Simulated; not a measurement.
# The band structure of TlInSe₂

A single layer of TlInSe₂ with a hexagonal cell, 5.4 Å from its lowest to its highest nuclei, a = 4.148 Å in the plane. The bands below were computed with PBE (a plane-wave cutoff of 420 eV and 7 × 7 × 1 k-points). Zero is the top of the valence band.

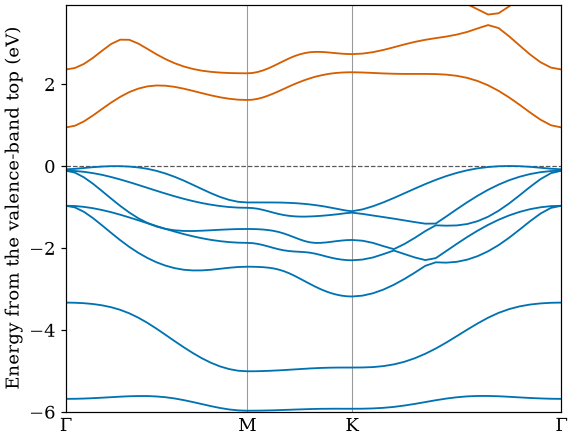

On the lines shown, the highest filled state is between Γ and K (about 25 % of the way from Γ), the lowest empty one at Γ. That makes an indirect gap of 0.94 eV. Vertical transitions start at 1.02 eV, at Γ. Another maximum, between Γ and M (about 30 % of the way from Γ), lies only 4 meV lower. The uppermost set of filled bands, six in number, spans 5.0 eV on these lines. A gap of 0.6 eV parts them from the next set. PBE as a rule gives too small a gap, so the measured one is probably larger. Spin–orbit coupling is left out.

| point | highest filled (eV) | lowest empty (eV) | difference (eV) |
| --- | --- | --- | --- |
| Γ | −0.08 | 0.94 | 1.02 |
| M | −0.89 | 1.61 | 2.50 |
| K | −1.10 | 2.29 | 3.39 |

The run (SCF and bands, PBE, TlInSe2, 4 atoms, k-mesh 7×7×1, cutoff 420 eV) took 15 s on 4 threads of Intel Xeon Platinum 8259CL at 2.50GHz (Skylake/Cascade Lake), shared host.
